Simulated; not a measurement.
# The AlP/InP superlattice along [001]: levels across the interface, part 3 of 4

Wanted: how the levels line up in the AlP/InP superlattice along [001]. Spin–orbit coupling is left out of the bands throughout.

DFT, LDA, plane-wave PAW, scalar-relativistic; PAW set soft_1.

So far: Set-up; Relaxing the atoms; Layer-resolved bands, DOS and potential.

## 3. Layer-resolved bands, DOS and potential (continued)

The planar mean, electrostatic potential oscillates, so the rows of the table below give means over windows of 1 Å about each position, cut where the curve ends. Its maxima inside the range that stand out by 2 % of the span (Å: eV): 2.5: -0.431, 5.1: -0.388, 7.6: -0.433, 9.7: -2.40, 11.3: -2.46, 12.7: -2.43, 14.3: -2.42, 15.7: -2.41, 17.3: -2.40, 18.6: -2.41, 20.3: -2.33. Its minima: 1.2: -4.62, 3.7: -4.61, 6.4: -4.61, 9.0: -4.39, 10.4: -4.82, 11.9: -4.13, 13.4: -4.81, 14.9: -4.11, 16.4: -4.80, 17.9: -4.10, 19.4: -4.79, 21.0: -4.42.

From the valence-band maximum. Planar mean, electrostatic potential against z; means over each step:

```
z (Å)  planar mean, electrostatic potential (eV)
    0                                      -1.51
    1                                      -4.05
    2                                      -2.01
    3                                      -2.22
    4                                      -3.96
    5                                      -1.08
    6                                      -3.65
    7                                      -2.73
    8                                      -1.66
    9                                      -3.87
   10                                      -3.61
   11                                      -3.44
   12                                      -3.61
   13                                      -3.62
   14                                      -3.44
   15                                      -3.61
   16                                      -3.60
   17                                      -3.46
   18                                      -3.61
   19                                      -3.60
   20                                      -3.44
   21                                      -3.94
   22                                      -1.73
```

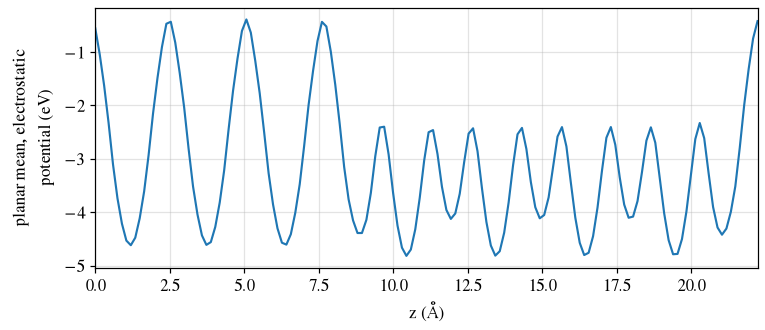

Planar mean, electrostatic potential, plotted against z.

The intensity has structure finer than the step of the table below, so its rows give means over 2 eV, whole bins alone (the curve runs from -16.2 to 1.42 eV). Peaks (eV: height): Al K-beta -10.0: 73.8, -2.3: 99.9; Al K-beta, E along x -10.0: 78.1, -2.4: 104; Al K-beta, E along y -10.0: 78.1, -2.4: 104; Al K-beta, E along z -10.0: 65.1, -2.3: 93.2; Al L2,3 -10.4: 33.4, -5.4: 99.9.

Shapes are the site's partial DOS without matrix elements, which overweights lines from ligand s bands. Table of intensity by emission energy less the core level's binding energy, zero at the valence-band maximum; means over each step; 7 of 10 lines; values in % of the unpolarised maximum:

```
emission energy less the core level's binding energy (eV)  Al K-beta  Al K-beta, E along x  Al K-beta, E along y  Al K-beta, E along z  Al L2,3  P K-beta  P K-beta, E along x
                                                      -14       1.39                  1.46                  1.46                  1.25    0.145      1.82                 1.78
                                                      -12       10.6                  11.1                  11.1                  9.59     9.96      1.04                 1.04
                                                      -10       54.7                  57.5                  57.5                  49.1     22.6      2.56                 2.54
                                                       -8       6.45                  6.58                  6.58                  6.18    0.213      2.48                 2.49
                                                       -6       16.6                  16.8                  16.8                  16.4     44.0      29.0                 29.4
                                                       -4       48.1                  48.7                  48.7                  46.9     26.6      45.8                 46.4
                                                       -2       84.8                  86.9                  86.9                  80.5     10.5      90.9                 90.4
                                                        0       13.3                  13.0                  13.0                  14.0    0.597      28.9                 28.6
```

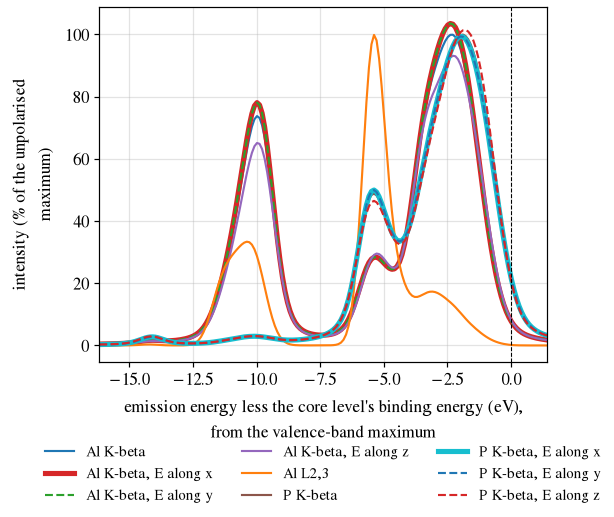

Intensity, plotted against emission energy less the core level's binding energy.

Window up to 3.9 eV. Shell moments, by row:

```
element  shell  occupied states an atom  centre of occupied part (eV)  rms width of occupied part (eV)  centre up to the window's top (eV)  rms width up to the window's top (eV)
     Al     3s                   0.8549                        -6.373                            2.896                              -3.011                                  5.049
     Al     3p                    1.746                        -5.039                            3.565                              -2.228                                  4.756
      P     3s                    1.366                        -9.363                            2.436                              -7.066                                  5.229
      P     3p                    3.918                        -2.937                            2.057                               -2.23                                  2.731
     In     5s                    1.041                        -6.352                            2.732                              -3.129                                  4.906
     In     5p                    1.709                        -4.712                            3.649                              -2.232                                  4.673
     In     4d                    9.974                        -13.98                            1.062                              -13.97                                  1.177
```

Shapes are the site's partial DOS without matrix elements, which overweights lines from ligand s bands. Emission peaks, by row:

```
                line  energy (eV)  height (%)
           Al K-beta       -9.957       73.82
           Al K-beta       -5.307        28.8
           Al K-beta       -2.307         100
Al K-beta, E along x       -9.957       78.13
Al K-beta, E along x       -5.307       28.43
Al K-beta, E along x       -2.357       103.6
Al K-beta, E along y       -9.957       78.13
Al K-beta, E along y       -5.307       28.43
Al K-beta, E along y       -2.357       103.6
Al K-beta, E along z       -9.957        65.2
Al K-beta, E along z       -5.257       29.58
Al K-beta, E along z       -2.257       93.21
             Al L2,3       -10.36       33.39
             Al L2,3       -5.357         100
             Al L2,3       -3.107       17.33
            P K-beta       -5.407       48.84
            P K-beta       -1.907         100
 P K-beta, E along x       -5.407       50.02
 P K-beta, E along x       -1.957       99.43
 P K-beta, E along y       -5.407       50.02
 P K-beta, E along y       -1.957       99.43
 P K-beta, E along z       -5.407        46.5
 P K-beta, E along z       -1.807       101.5
              P L2,3       -14.31       8.425
              P L2,3       -9.807         100
              P L2,3       -5.057       8.856
```

The spectra weight each projected shell by its atomic cross section (Dirac–Hartree–Slater) and angular factor, for unpolarised light with the analyser at 54.7° from the beam. Broadening, on top of any smearing of the DOS itself: a Gaussian of 0.2 eV and a Lorentzian of 0.05 eV plus 0 times the binding energy (full widths), Fermi edge at 20 K. Curves are cut 10 eV under the photon energy, above any shell that the free atom's threshold puts out of reach, or at the lower edge of the window: 11.2 eV at 21.2 eV, 16.2 eV at 60 eV, 16.2 eV at 150 eV, 16.2 eV at 1486.7 eV and 16.2 eV at 9251.7 eV. Dipole terms alone, which is rough above 3 keV; no background, satellites or final-state effects.

How the area divides among the shells (%):

```
shell  21.2 eV  60 eV  150 eV  1486.7 eV  9251.7 eV
Al 3s      3.0    0.3     2.4        0.8        1.9
Al 3p      2.9    0.5     3.2        0.2        0.1
 P 3s      4.5    1.5    14.7        5.7       15.6
 P 3p     74.6    4.2    40.7        3.5        1.8
In 5s      0.2    0.1     1.7        1.5       11.7
In 5p     14.8    0.1     0.9        1.1        4.6
In 4d      0.0   93.3    36.5       87.1       64.3
```

Cross sections used, in Mb an electron:

```
shell  21.2 eV  60 eV  150 eV  1486.7 eV  9251.7 eV
Al 3s     0.15   0.11   0.028     3.5e-4     2.9e-6
Al 3p    0.070  0.084   0.018     4.0e-5     5.9e-8
 P 3s    0.075   0.18   0.054     7.5e-4     7.2e-6
 P 3p     0.40   0.17   0.052     1.6e-4     2.9e-7
In 5s   0.0079  0.042   0.016     5.0e-4     1.4e-5
In 5p     0.37  0.018  0.0050     2.4e-4     3.4e-6
In 4d        -    3.0   0.037     0.0031     8.1e-6
```

Regions along c: AlP middle from 2.5 to 6.5 Å, InP middle from 13.5 to 17.7 Å.

States with weight above 0.08 nearest the zero at M of the zone, within the window kept, -6.0 to 4.2 eV (levels that the program groups as degenerate share a row):

```
E (eV)  weight, total  weight, AlP middle  weight, InP middle
 -2.40           1.00                0.18                0.12
 -2.40           2.00                0.51                0.21
 -2.40           1.00                0.28                0.15
  1.35           1.00                0.19                0.09
  1.35           1.00                0.27                0.18
  2.05           2.00                0.27                0.42
  2.43           1.00                0.07                0.08
  2.44           1.00                0.30                0.41
  2.44           1.00                0.13                0.08
  2.45           1.00                0.15                0.25
```

States with weight above 0.08 nearest the zero at Γ of the zone, within the window kept, -6.0 to 4.2 eV (levels that the program groups as degenerate share a row):

```
E (eV)  weight, total  weight, AlP middle  weight, InP middle
 -1.60           1.00                0.10                0.14
 -1.51           2.00                0.34                0.26
 -1.50           1.00                0.32                0.18
 -0.84           2.00                0.66                0.24
 -0.60           2.00                0.13                0.35
 -0.21           1.00                0.15                0.21
  0.00           2.00                0.09                0.66
  0.97           1.00                0.41                0.02
  1.39           1.00                0.48                0.01
  1.40           1.00                0.12                0.27
```

The largest force component on a free atom is 0.001 eV/Å, so the atoms are at rest for these settings too.

## 4. An end member: AlP

System of this step: AlP. It takes space group I-4m2 (No. 119, tetragonal). Conventional cell: a = 3.999 Å, b = 3.999 Å, c = 5.226 Å, α = 90.00°, β = 90.00°, γ = 90.00°. Nearest to Al lie 4 P at 2.39 Å. P has 4 Al at 2.39 Å nearest. Farther neighbours are not listed.

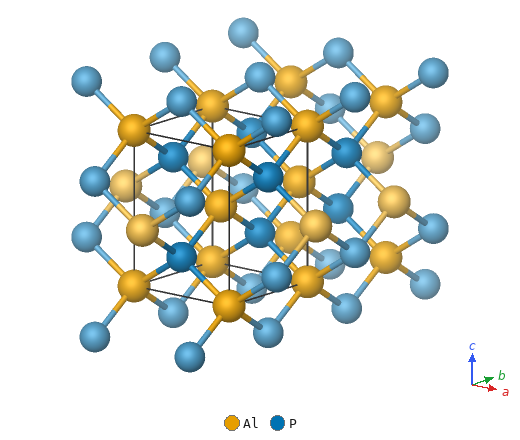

The cell of this step (aluminium orange, phosphorus blue). 1×2×1 cells are drawn. Some periodic images of atoms are drawn too.

The pure end member fixes one end of the scale.

The input, input.yaml:

```yaml
crystal:
  lattice:
    - [3.9993959544, 0.0, 0.0]
    - [0.0, 3.9993959544, 0.0]
    - [0.0, 0.0, 5.2255]
  atoms:
    - { symbol: Al, position: [0.0, 0.0, 0.0] }
    - { symbol: P, position: [0.5, 0.0, 0.25] }
    - { symbol: Al, position: [0.5, 0.5, 0.5] }
    - { symbol: P, position: [0.0, 0.5, 0.75] }
kpoints:
  mp_grid: { grid: [8, 8, 6] }
scf:
  occupations: { method: fermi_dirac, width: 0.02 }
  n_extra_bands: 8
hamiltonian:
  xc: lda
  pseudopotentials: { kind: paw, paw: { folder: soft_1 }, xc_functional: pbe }
output:
  forces: true
  stress: true
  write_potential: true
  volumetric_format: []
  dos:
    projected: true
    de: 0.05
    e_range: [-30, 12]
    nscf_kmesh: { grid: [12, 12, 10] }
```

Run with:

```console
$ dft run input.yaml --threads 4 --pin off --max-ram 11264MiB --backend cpu --events-out ev --progress --plain --runs-dir out
```

Numbers of over 12 decimals in the logs are rounded to 6 here.

Log:

```text
[...]
Crystal: 4 atoms, lattice volume = 83.583 Å³
Basis set: ecut = 420 eV, 1609 PW (Γ)
Bands: 16, of which v1, the nominal top of the filled ones, is band 8 counted from 1 (7 counted from 0)
Symmetry: 16 space group operations
[...]
k-points: 60 of 384 (time reversal used)
[...]
SCF iter   1: F=—  HF=-2480.697131 eV  |F-HF|=—  |Δ(HF+E_count)|=         —  Δρ=4.30e-2  dr2=2.07e0  ethr=3.10e-3  ⟨swp⟩=7.3  Hψ=7215  notcnv=0
[...]
SCF iter   7: F=-2479.981396 eV  HF=-2479.981396 eV  |F-HF|=5.55e-9  |Δ(HF+E_count)|=   4.18e-8  Δρ=3.02e-6  dr2=8.57e-9  ethr=6.25e-10  ⟨swp⟩=8.0  Hψ=4382  notcnv=0
SCF 1 converged in 7 iterations: F = -2479.981396 eV  dr2 = 8.57e-9
[...]
SCF converged after 7 iterations
Free energy (F): -2479.981396 eV
[...]
Internal energy: -2479.981396 eV  (E = F + TS)
E sigma→0 (E₀):  -2479.981396 eV
Fermi energy:    5.349831 eV
[...]
--- Stress (GPa, compression-positive) ---
       -5.063777       0.000000      -0.000000
        0.000000      -5.063777      -0.000000
       -0.000000       0.000000      -0.687411
  P = ⅓ Tr σ = -3.6050 GPa (-36.050 kbar)
--- Band table (eV; the first three rows and the last of 60) ---
  k-point 0: bands = [... 4 lower, 2.2079, 4.5063, 4.5063, 4.8304, 5.8693, 6.4706, 7.4447, 9.0049, ... 4 higher]
  k-point 1: bands = [... 4 lower, 2.3125, 4.1801, 4.2537, 4.2537, 6.0255, 6.7357, 8.1191, 8.6481, ... 4 higher]
  k-point 2: bands = [... 4 lower, 2.6189, 3.0428, 3.6933, 3.6933, 6.4460, 7.5223, 7.8571, 9.0414, ... 4 higher]
  k-point 59: bands = [... 4 lower, 1.4800, 1.4800, 1.8345, 1.8345, 9.3495, 9.3495, 10.8319, 10.8319, ... 4 higher]
```

It took 4.3 s on 4 threads of AMD EPYC 7R13 (Zen 3), shared host; peak memory 0.5 GiB; 16 s of CPU time.

This step gave:

```
free energy                                    : -2479.9814 eV
Fermi energy                                   : 5.350 eV
symmetry operations                            : 16
pressure                                       : -3.605 GPa
gap on the k-mesh                              : 1.039 eV
share of occupied states in no projected shell : 0.007 of the occupied states in the window
```

From the valence-band maximum. Planar mean, electrostatic potential against z:

```
z (Å)  planar mean, electrostatic potential (eV)
 0.00                                     -0.133
 0.44                                      -1.40
 0.73                                      -2.80
 1.16                                      -4.23
 1.60                                      -3.90
 1.89                                      -2.80
 2.32                                     -0.843
 2.76                                     -0.348
 3.19                                      -2.06
 3.48                                      -3.42
 3.92                                      -4.34
 4.35                                      -3.42
 4.64                                      -2.06
 5.08                                     -0.348
```

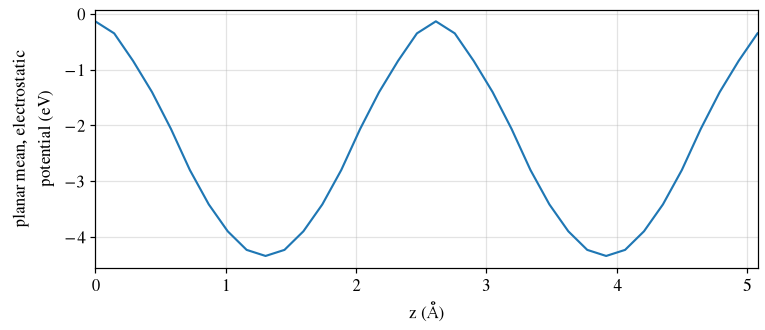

Planar mean, electrostatic potential, plotted against z.

Recipe: projected DOS times atomic cross section and asymmetry factor (unpolarised light, 90° from the beam), occupied states only, Fermi edge at 300 K, a Lorentzian width of 0.1 eV growing by 0.08 eV per eV of binding energy, and a resolution of 0.15 eV. Curves are cut 10 eV under the photon energy, above any shell that the free atom's threshold puts out of reach, or at the lower edge of the window: 11.2 eV at 21.2 eV, 13.1 eV at 40.8 eV, 13.1 eV at 1486.7 eV, 13.1 eV at 5414.7 eV and 13.1 eV at 8047.8 eV. Matrix elements of the solid and inelastic losses aren't modelled, nor non-dipole terms, which matter above 3 keV.

How the area divides among the shells (%):

```
shell  21.2 eV  40.8 eV  1486.7 eV  5414.7 eV  8047.8 eV
Al 3s      7.2     13.0       15.7       18.6       18.9
Al 3p      4.2     14.7        3.0        0.9        0.6
 P 3s      5.5     28.5       53.0       70.2       73.3
 P 3p     83.1     43.8       28.3       10.3        7.2
```

(Part 3 of 4 ends here.)

[Logs are printed without paths, hosts, clocks, repeated set-up lines and the standing remarks that a program may print on its own settings, such as how far it seeks lower states.]

[Hosts, paths, dates, database ids (printed as entryN), source tags and the programs' standing remarks are cut or masked in the printed files.]

[Maps of the electrostatic potential energy from the program leave out the sawtooth potential of an applied field or a dipole correction, so their vacuum need not be flat; work functions include it.]
